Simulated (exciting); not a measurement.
# F K-edge absorption of MgF2 (Sellaite), all-electron BSE

Aim: the F K absorption edge of MgF2 (Sellaite) with the electron–hole interaction treated explicitly, and what each term of the kernel does. The measurement to meet: F K-edge XANES, fluorescence yield on MgF2 powder, reported in Investigation of per- and polyfluoroalkyl substances (PFAS) in soils and sewage sludges by fluorine K-edge XANES spectroscopy and combustion ion chromatography (pmc:8989862, 2021), with broad white line at 691.5 eV and first feature above at 706.6 eV.

Method: X-ray absorption, core-level Bethe-Salpeter equation, exchange and statically screened direct term, Tamm-Dancoff, all-electron LAPW+lo PBEsol, in exciting sodium.

## (1) The starting structure

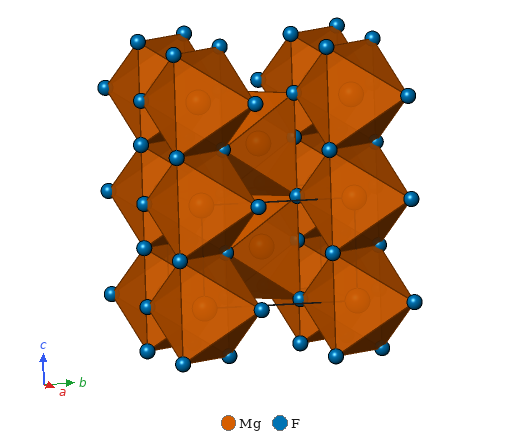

The starting structure, seen slightly off an axis (magnesium orange, fluorine blue). 1×1×2 cells are drawn. Some periodic images of atoms are drawn too.

Coordinates:

```xyz
6
Lattice="4.6250 0.0000 0.0000 0.0000 4.6250 0.0000 0.0000 0.0000 3.0520" Properties=species:S:1:pos:R:3 pbc="T T T"
Mg    2.3125    2.3125    1.5260
Mg    0.0000    0.0000    0.0000
F     3.7139    0.9111    1.5260
F     3.2236    3.2236    0.0000
F     0.9111    3.7139    1.5260
F     1.4014    1.4014    0.0000
```

Differences between curves are given as r.m.s. difference over r.m.s. height.

## (2) The self-consistent potential

The species files are the program's own, with muffin-tin radii set in the input.

input.xml reads:

```
<input>
  <title>MgF2</title>
  <structure speciespath="." autormt="false" epslat="1.0e-5">
    <crystal>
      <basevect>8.7399833248 0.0000000000 0.0000000000</basevect>
      <basevect>0.0000000000 8.7399833248 0.0000000000</basevect>
      <basevect>0.0000000000 0.0000000000 5.7674441313</basevect>
    </crystal>
    <species speciesfile="Mg.xml" rmt="2.106">
      <atom coord="0.5000000000 0.5000000000 0.5000000000"/>
      <atom coord="0.0000000000 0.0000000000 0.0000000000"/>
    </species>
    <species speciesfile="F.xml" rmt="1.527">
      <atom coord="0.8030000000 0.1970000000 0.5000000000"/>
      <atom coord="0.6970000000 0.6970000000 0.0000000000"/>
      <atom coord="0.1970000000 0.8030000000 0.5000000000"/>
      <atom coord="0.3030000000 0.3030000000 0.0000000000"/>
    </species>
  </structure>
  <groundstate do="fromscratch" xctype="GGA_PBE_SOL" ngridk="3 3 5" rgkmax="7" gmaxvr="14" nempty="8" swidth="0.001" maxscl="100" epsengy="1e-5"/>
</input>
```

The run is started by

```bash
OMP_NUM_THREADS=1 mpirun -n 4 exciting
```

Numbers of over 12 decimals in the logs are rounded to 6 here.

Output:

```text
EXCITING SODIUM started
********************************************************************************
* Ground-state run starting from atomic densities                              *
********************************************************************************
+ Starting initialization                                                      +
[... lattice and species ...]
 Spin treatment                             :    spin-unpolarised
 Number of Bravais lattice symmetries       :      16
[...]
+ Self-consistent loop stopped                                                 +
 STATE.OUT is written
********************************************************************************
* Groundstate module stopped                                                   *
********************************************************************************
 Total time spent (seconds)                 :        54.07
- CAUTION! Warnings have been written in file WARNING.OUT !                    -
| EXCITING SODIUM stopped                                                      =
[key lines of the parts left out:]
Total energy                               :      -798.66490804
Fermi energy                               :         0.10434895
```

The job ended after 56 s (4 MPI ranks of Arm Neoverse V2, shared host).

The warnings file holds hints only, no warning.

The mesh shows a gap of 6.97 eV. Core levels (Dirac, from the valence top):

| atom | level | energy (eV) |
| --- | --- | --- |
| Mg | 1s1/2 | -1247.3 |
| F | 1s1/2 | -649.4 |

## (3) A richer basis for the empty states

Each species file gets more local orbitals, built from u and its energy derivative at 0.15 Ha and u at 0.9 Ha.

input.xml is that of step 2.

SPECIES.xml, added lines reads:

```
<lo l="L">  <!-- L = 0, 1, 2 -->
  <wf matchingOrder="0" trialEnergy="0.1500" searchE="false"/>
  <wf matchingOrder="1" trialEnergy="0.1500" searchE="false"/>
  <wf matchingOrder="0" trialEnergy="0.9000" searchE="false"/>
</lo>
```

The run is started by

```bash
OMP_NUM_THREADS=1 mpirun -n 4 exciting
```

Output:

```text
EXCITING SODIUM started
********************************************************************************
* Ground-state run starting from atomic densities                              *
********************************************************************************
+ Starting initialization                                                      +
[... lattice and species ...]
 Spin treatment                             :    spin-unpolarised
 Number of Bravais lattice symmetries       :      16
[...]
+ Self-consistent loop stopped                                                 +
 STATE.OUT is written
********************************************************************************
* Groundstate module stopped                                                   *
********************************************************************************
 Total time spent (seconds)                 :        48.70
- CAUTION! Warnings have been written in file WARNING.OUT !                    -
| EXCITING SODIUM stopped                                                      =
[key lines of the parts left out:]
Total energy                               :      -798.66747184
Fermi energy                               :         0.10534474
```

Run time: 50 s. Hardware: 4 MPI ranks.

Against the first ground state the total energy moves by -12 meV an atom and the gap by -0.02 eV.

## (4) Screening, kernels and BSE for F atom 3

The absorber has nearest neighbours 3 Mg at 1.98 Å (site symmetry m2m).

Edit input.xml of step 3 so:

```diff
@@ -19,3 +19,20 @@
   </structure>
-  <groundstate do="fromscratch" xctype="GGA_PBE_SOL" ngridk="3 3 5" rgkmax="7" gmaxvr="14" nempty="8" swidth="0.001" maxscl="100" epsengy="1e-5"/>
+  <groundstate do="skip" xctype="GGA_PBE_SOL" ngridk="3 3 5" rgkmax="7" gmaxvr="14" nempty="8" swidth="0.001" maxscl="100" epsengy="1e-5"/>
+  <xs xstype="BSE" ngridk="3 3 5" ngridq="3 3 5" vkloff="0.097 0.273 0.493" rgkmax="7" nempty="28" gqmax="3" lmaxapwwf="5" lmaxemat="2" broad="0.01654" tevout="true">
+    <energywindow intv="23.674 25.291" points="439"/>
+    <screening screentype="full" nempty="49"/>
+    <BSE xas="true" xasspecies="2" xasatom="1" xasedge="K" bsetype="singlet" nstlxas="1 24"/>
+    <qpointset>
+      <qpoint>0 0 0</qpoint>
+    </qpointset>
+    <plan>
+      <doonly task="xsgeneigvec"/>
+      <doonly task="writepmatxs"/>
+      <doonly task="scrgeneigvec"/>
+      <doonly task="scrwritepmat"/>
+      <doonly task="screen"/>
+      <doonly task="scrcoulint"/>
+      <doonly task="exccoulint"/>
+    </plan>
+  </xs>
 </input>
```

input.xml for the last start (plan only) reads:

```
  <plan>
    <doonly task="bse"/>
  </plan>
```

The run is started by

```bash
OMP_NUM_THREADS=1 mpirun -n 4 exciting
OMP_NUM_THREADS=4 exciting
```

Output:

```text
| EXCITING SODIUM started for task xsgeneigvec ( 301)                          =
One-shot GS runs for BSE calculations
One-shot GS runs for k+qmt/2 grids
Info(xsgeneigvec): Generating eigenvectors for Q-point      1
Info(xsgeneigvec): Generation of eigenvectors finished
| EXCITING SODIUM started for task writepmatxs ( 320)                          =
Info(writepmatxs): Momentum matrix elements finished
| EXCITING SODIUM started for task scrgeneigvec ( 401)                         =
One-shot GS runs for BSE calculations
One-shot GS runs for k+qmt/2 grids
[...]
Info(setup_bse_block): Setting up RR part of hamiltonian
Info(setup_bse_block): Singlet spin state
Info(bse): Diagonalizing RR Hamiltonian (TDA)
Info(bse): Invoking Lapack routine ZHEEVR
      2160 eigen solutions found in the interval:
         i1=       1 i2=    2160
Info(bse): Writing excition energies and oscillator strengths to text file.
Info(makespectrum_dist): Making spectrum using formula for coupling with time reversed AR basis.
Info(makespectrum_dist): Using formalism for vanishing momentum transfer.
Info(writederived): Writing quantities derived from the macroscopic dielectric function.
Info(bselauncher): Spectrum finished for iqmt=  1
Info(bselauncher): All done for BSE type singlet
```

Run time: 8.7 min. Hardware: 4 MPI ranks.

Wall time by task: xsgeneigvec 12 s, writepmatxs 5 s, scrgeneigvec 12 s, scrwritepmat 3.9 s, screen 2.3 min, scrcoulint 2.5 min, exccoulint 3.2 min, bse 4.6 s.

The F K spectrum of F atom 3 (energy from the Kohn–Sham onset, core level to the lowest empty state found on the meshes used, 656.19 eV; the ground-state mesh sets it, and the shifted mesh has its lowest transition 0.41 eV above it; Im ε scaled to the maximum of the singlet run; cut below the end of the band set):

| E (eV) | isotropic | ε ⊥ c | ε ∥ c |
| --- | --- | --- | --- |
| -4.0 | 0.03 | 0.03 | 0.03 |
| -3.0 | 0.05 | 0.05 | 0.06 |
| -2.0 | 0.10 | 0.09 | 0.12 |
| -1.0 | 0.36 | 0.31 | 0.46 |
| 0.0 | 0.96 | 0.85 | 1.20 |
| 1.0 | 0.85 | 0.83 | 0.89 |
| 2.0 | 0.79 | 0.76 | 0.85 |
| 3.0 | 0.69 | 0.68 | 0.72 |
| 4.0 | 0.57 | 0.63 | 0.46 |
| 5.0 | 0.55 | 0.64 | 0.37 |
| 6.0 | 0.36 | 0.43 | 0.24 |
| 7.0 | 0.22 | 0.23 | 0.19 |
| 8.0 | 0.18 | 0.19 | 0.16 |
| 9.0 | 0.15 | 0.16 | 0.15 |
| 10.0 | 0.12 | 0.11 | 0.13 |
| 11.0 | 0.14 | 0.08 | 0.24 |
| 12.0 | 0.12 | 0.08 | 0.21 |
| 13.0 | 0.10 | 0.09 | 0.12 |
| 14.0 | 0.12 | 0.13 | 0.09 |
| 15.0 | 0.17 | 0.19 | 0.14 |
| 16.0 | 0.23 | 0.23 | 0.23 |
| 17.0 | 0.19 | 0.18 | 0.21 |
| 18.0 | 0.16 | 0.15 | 0.19 |

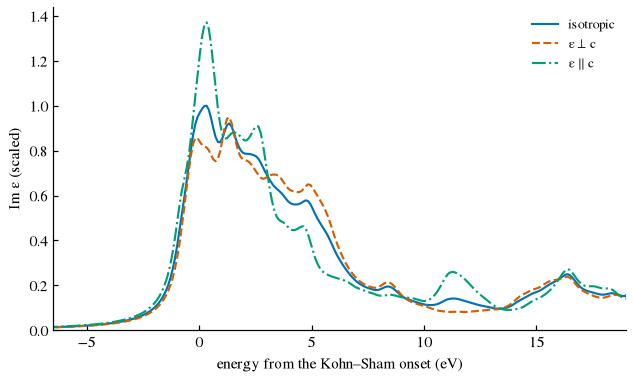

The F K edge of F atom 3.

Maxima (height): 0.3 eV (1.00), 1.3 eV (0.92), 4.7 eV (0.58), 8.4 eV (0.19) and 16.4 eV (0.25).

The Hamiltonian has 2160 rows. The lowest groups of eigenvalues and the brightest ones, on the scale above (the program counts from the shifted mesh's onset, 0.41 eV higher). Core spinors bring spin-forbidden partners, so dark means forbidden by spin or by symmetry, and the shifted mesh splits states that symmetry would keep together:

| energy (eV) | states within 10 meV | relative strength |
| --- | --- | --- |
| -2.009 | 2 | 0.002 |
| -0.779 | 2 | 0.44 |
| -0.651 | 2 | 0.38 |
| -0.333 | 2 | 0.83 |
| -0.190 | 2 | 0.49 |
| -0.132 | 1 | dark |
| -0.122 | 1 | 1.00 |
| 0.157 | 2 | 0.78 |
| 0.332 | 2 | 0.73 |
| 0.433 | 2 | 0.91 |
| 1.251 | 2 | 0.71 |
| 1.443 | 2 | 0.63 |

## (5) Independent particles

Edit input.xml of step 4 so:

```diff
@@ -23,3 +23,3 @@
     <screening screentype="full" nempty="49"/>
-    <BSE xas="true" xasspecies="2" xasatom="1" xasedge="K" bsetype="singlet" nstlxas="1 24"/>
+    <BSE xas="true" xasspecies="2" xasatom="1" xasedge="K" bsetype="IP" nstlxas="1 24"/>
     <qpointset>
@@ -28,9 +28,3 @@
     <plan>
-      <doonly task="xsgeneigvec"/>
-      <doonly task="writepmatxs"/>
-      <doonly task="scrgeneigvec"/>
-      <doonly task="scrwritepmat"/>
-      <doonly task="screen"/>
-      <doonly task="scrcoulint"/>
-      <doonly task="exccoulint"/>
+      <doonly task="bse"/>
     </plan>
```

The run is started by

```bash
OMP_NUM_THREADS=4 exciting
```

Output:

```text
| EXCITING SODIUM started for task bse ( 445)                                  =
Info(bselauncher): Init time:    0.333368
Info(bselauncher): Setting up and diagonalizing BSE Hamiltonian.
Info(bselauncher): Using momentum transfer vectors from list :   1 to  1
Info(bselauncher): Distributing qmt-points over   1 processes.
Info(bselauncher): BSE type: IP
Info(bselauncher): Momentum transfer list index: iqmt=  1
Info(bselauncher): Momentum transfer: vqmtl=   0.000   0.000   0.000
Info(bse): Inspecting occupations...
Info(setranges_modxs): Number of non-reduced k-points:       45
[...]
highest unoccupied state:  48
  Opening gap with a scissor of:      0.000/H      0.000/eV
Info(select_transitions): Number of participating transitions:    2160
Info(bse): Selecting transitions...
Info(bse):bsegap (eV):   656.604334
Info(bse): IP requested, nothing much to do
Info(bse): Writing excition energies and oscillator strengths to text file.
Info(makespectrum_dist): Making spectrum using formula for coupling with time reversed AR basis.
Info(makespectrum_dist): Using formalism for vanishing momentum transfer.
Info(writederived): Writing quantities derived from the macroscopic dielectric function.
Info(bselauncher): Spectrum finished for iqmt=  1
Info(bselauncher): All done for BSE type IP
```

Elapsed: 1.5 s, on 4 threads.

Maxima (height): 5.3 eV (0.42), 8.7 eV (0.86), 10.6 eV (0.57) and 14.7 eV (0.23). Against the singlet run the r.m.s. difference is 97 %. Moving the earlier curve by +6.5 eV leaves 34 %. The highest maximum lies at 8.7 eV (0.86), against 0.3 eV (1.00).

## (6) Exchange alone

Edit input.xml of step 5 so:

```diff
@@ -23,3 +23,3 @@
     <screening screentype="full" nempty="49"/>
-    <BSE xas="true" xasspecies="2" xasatom="1" xasedge="K" bsetype="IP" nstlxas="1 24"/>
+    <BSE xas="true" xasspecies="2" xasatom="1" xasedge="K" bsetype="RPA" nstlxas="1 24"/>
     <qpointset>
```

The run is started by

```bash
OMP_NUM_THREADS=4 exciting
```

Output:

```text
| EXCITING SODIUM started for task bse ( 445)                                  =
Info(bselauncher): Init time:    0.335305
Info(bselauncher): Setting up and diagonalizing BSE Hamiltonian.
Info(bselauncher): Using momentum transfer vectors from list :   1 to  1
Info(bselauncher): Distributing qmt-points over   1 processes.
Info(bselauncher): BSE type: RPA
Info(bselauncher): Momentum transfer list index: iqmt=  1
Info(bselauncher): Momentum transfer: vqmtl=   0.000   0.000   0.000
Info(bse): Inspecting occupations...
Info(setranges_modxs): Number of non-reduced k-points:       45
[...]
Info(setup_bse_block): Setting up RR part of hamiltonian
Info(setup_bse_block): Using RPA approximation
Info(bse): Diagonalizing RR Hamiltonian (TDA)
Info(bse): Invoking Lapack routine ZHEEVR
      2160 eigen solutions found in the interval:
         i1=       1 i2=    2160
Info(bse): Writing excition energies and oscillator strengths to text file.
Info(makespectrum_dist): Making spectrum using formula for coupling with time reversed AR basis.
Info(makespectrum_dist): Using formalism for vanishing momentum transfer.
Info(writederived): Writing quantities derived from the macroscopic dielectric function.
Info(bselauncher): Spectrum finished for iqmt=  1
Info(bselauncher): All done for BSE type RPA
```

Wall time 6 s (4 threads).

Maxima (height): 5.3 eV (0.41), 8.7 eV (0.85), 10.6 eV (0.58) and 14.7 eV (0.24). The spectrum differs from the independent-particle run by 2 % r.m.s.

## (7) Direct term alone

Edit input.xml of step 6 so:

```diff
@@ -23,3 +23,3 @@
     <screening screentype="full" nempty="49"/>
-    <BSE xas="true" xasspecies="2" xasatom="1" xasedge="K" bsetype="RPA" nstlxas="1 24"/>
+    <BSE xas="true" xasspecies="2" xasatom="1" xasedge="K" bsetype="triplet" nstlxas="1 24"/>
     <qpointset>
```

The run is started by

```bash
OMP_NUM_THREADS=4 exciting
```

Output:

```text
| EXCITING SODIUM started for task bse ( 445)                                  =
Info(bselauncher): Init time:    0.336711
Info(bselauncher): Setting up and diagonalizing BSE Hamiltonian.
Info(bselauncher): Using momentum transfer vectors from list :   1 to  1
Info(bselauncher): Distributing qmt-points over   1 processes.
Info(bselauncher): BSE type: triplet
Info(bselauncher): Momentum transfer list index: iqmt=  1
Info(bselauncher): Momentum transfer: vqmtl=   0.000   0.000   0.000
Info(bse): Inspecting occupations...
[...]
Info(setup_bse_block): Setting up RR part of hamiltonian
Info(setup_bse_block): Triplet spin state
Info(bse): Diagonalizing RR Hamiltonian (TDA)
Info(bse): Invoking Lapack routine ZHEEVR
      2160 eigen solutions found in the interval:
         i1=       1 i2=    2160
Info(bse): Writing excition energies and oscillator strengths to text file.
Info(makespectrum_dist): Making spectrum using formula for coupling with time reversed AR basis.
Info(makespectrum_dist): Using formalism for vanishing momentum transfer.
Info(writederived): Writing quantities derived from the macroscopic dielectric function.
Info(bselauncher): Spectrum finished for iqmt=  1
Info(bselauncher): All done for BSE type triplet
```

The job ended after 6 s (4 threads).

Maxima (height): 0.2 eV (1.03), 1.3 eV (0.93), 4.7 eV (0.57), 8.4 eV (0.19) and 16.4 eV (0.25). The spectrum differs from the singlet run by 3 % r.m.s.

## (8) Broadening

Changed against the first singlet run: half width (eV) from 0.45 to 1.35.

Edit input.xml of step 7 so:

```diff
@@ -20,6 +20,6 @@
   <groundstate do="skip" xctype="GGA_PBE_SOL" ngridk="3 3 5" rgkmax="7" gmaxvr="14" nempty="8" swidth="0.001" maxscl="100" epsengy="1e-5"/>
-  <xs xstype="BSE" ngridk="3 3 5" ngridq="3 3 5" vkloff="0.097 0.273 0.493" rgkmax="7" nempty="28" gqmax="3" lmaxapwwf="5" lmaxemat="2" broad="0.01654" tevout="true">
+  <xs xstype="BSE" ngridk="3 3 5" ngridq="3 3 5" vkloff="0.097 0.273 0.493" rgkmax="7" nempty="28" gqmax="3" lmaxapwwf="5" lmaxemat="2" broad="0.04961" tevout="true">
     <energywindow intv="23.674 25.291" points="439"/>
     <screening screentype="full" nempty="49"/>
-    <BSE xas="true" xasspecies="2" xasatom="1" xasedge="K" bsetype="triplet" nstlxas="1 24"/>
+    <BSE xas="true" xasspecies="2" xasatom="1" xasedge="K" bsetype="singlet" nstlxas="1 24"/>
     <qpointset>
```

The run is started by

```bash
OMP_NUM_THREADS=4 exciting
```

Output:

```text
| EXCITING SODIUM started for task bse ( 445)                                  =
Info(bselauncher): Init time:    0.334681
Info(bselauncher): Setting up and diagonalizing BSE Hamiltonian.
Info(bselauncher): Using momentum transfer vectors from list :   1 to  1
Info(bselauncher): Distributing qmt-points over   1 processes.
Info(bselauncher): BSE type: singlet
Info(bselauncher): Momentum transfer list index: iqmt=  1
Info(bselauncher): Momentum transfer: vqmtl=   0.000   0.000   0.000
Info(bse): Inspecting occupations...
[...]
Info(setup_bse_block): Setting up RR part of hamiltonian
Info(setup_bse_block): Singlet spin state
Info(bse): Diagonalizing RR Hamiltonian (TDA)
Info(bse): Invoking Lapack routine ZHEEVR
      2160 eigen solutions found in the interval:
         i1=       1 i2=    2160
Info(bse): Writing excition energies and oscillator strengths to text file.
Info(makespectrum_dist): Making spectrum using formula for coupling with time reversed AR basis.
Info(makespectrum_dist): Using formalism for vanishing momentum transfer.
Info(writederived): Writing quantities derived from the macroscopic dielectric function.
Info(bselauncher): Spectrum finished for iqmt=  1
Info(bselauncher): All done for BSE type singlet
```

The job ended after 6 s (4 threads).

The spectrum differs from the singlet run by 23 % r.m.s. The highest maximum lies at 1.1 eV (0.69), against 0.3 eV (1.00). Only the width of each line changes; the area stays. A table step wider than the lines misses their tops.

```
E (eV)  first run  this run
 -10.0       0.01      0.02
  -9.0       0.01      0.02
  -8.0       0.01      0.03
  -7.0       0.01      0.04
  -6.0       0.02      0.04
  -5.0       0.02      0.06
  -4.0       0.03      0.08
  -3.0       0.05      0.13
  -2.0       0.10      0.22
  -1.0       0.36      0.41
   0.0       0.96      0.62
   1.0       0.85      0.69
   2.0       0.79      0.67
   3.0       0.69      0.60
   4.0       0.57      0.53
   5.0       0.55      0.46
   6.0       0.36      0.36
   7.0       0.22      0.27
   8.0       0.18      0.22
   9.0       0.15      0.18
  10.0       0.12      0.15
  11.0       0.14      0.15
  12.0       0.12      0.14
  13.0       0.10      0.13
  14.0       0.12      0.14
  15.0       0.17      0.16
  16.0       0.23      0.18
  17.0       0.19      0.17
  18.0       0.16      0.16
```

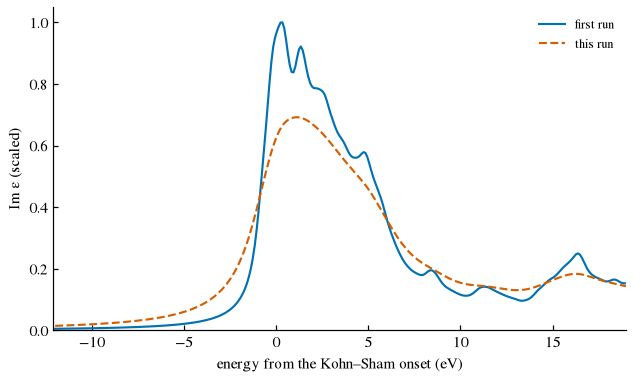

This run beside the first singlet run.

(Continued in part 2 of 2.)

[Banner, clock and machine lines of the logs are left out without a mark of their own.]

[Logs are printed without paths, hosts, clocks, repeated set-up lines and the standing remarks that a program may print on its own settings, such as how far it seeks lower states.]

[Hosts, paths, dates, database ids (printed as entryN), source tags and the programs' standing remarks are cut or masked in the printed files.]
